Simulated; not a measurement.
# Infrared spectrum of CuCl from first principles

Nantokite (CuCl, space group F4̄3m, No. 216), with a = 5.357 Å. Zone-centre modes computed with r²SCAN by linear response (a plane-wave cutoff of 500 eV and 12 × 12 × 12 k-points), at the computed lattice constants. Each line is drawn with a width of 6 cm⁻¹, chosen for the plot; the lines are those of transverse modes, and the longitudinal ones of polar modes lie higher.

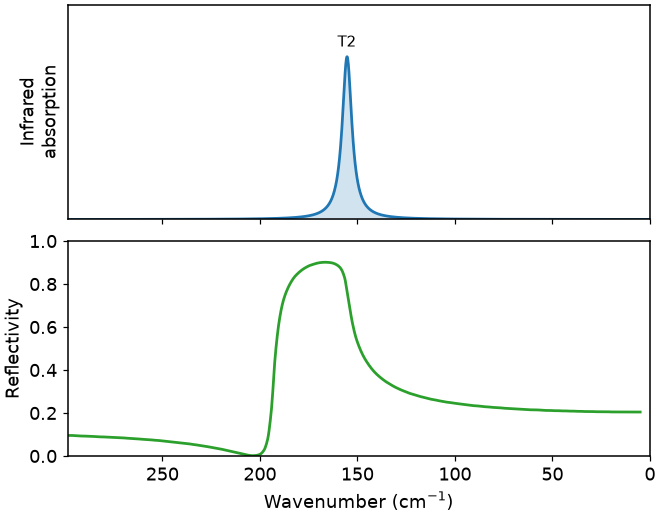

With two atoms in the primitive cell there are 3 optical modes. The two transverse ones lie at 155.3 cm⁻¹; the longitudinal one is lifted by its electric field. The vibrations raise the dielectric constant from 4.50 (electrons alone) to 6.99. By the Lyddane–Sachs–Teller relation the longitudinal partner of the single infrared mode then lies at 193 cm⁻¹. More than 80 % of the light is reflected from about 155 to 185 cm⁻¹: the reststrahlen band. The reflectivity treats each mode as an oscillator whose damping is assumed to be 2 % of its frequency.

Run time: 3.7 min on 4 threads of Intel Xeon at 2.50GHz (Skylake/Cascade Lake), shared host (DFPT phonons, r2SCAN, CuCl, 2 atoms, k-mesh 12×12×12, cutoff 500 eV).
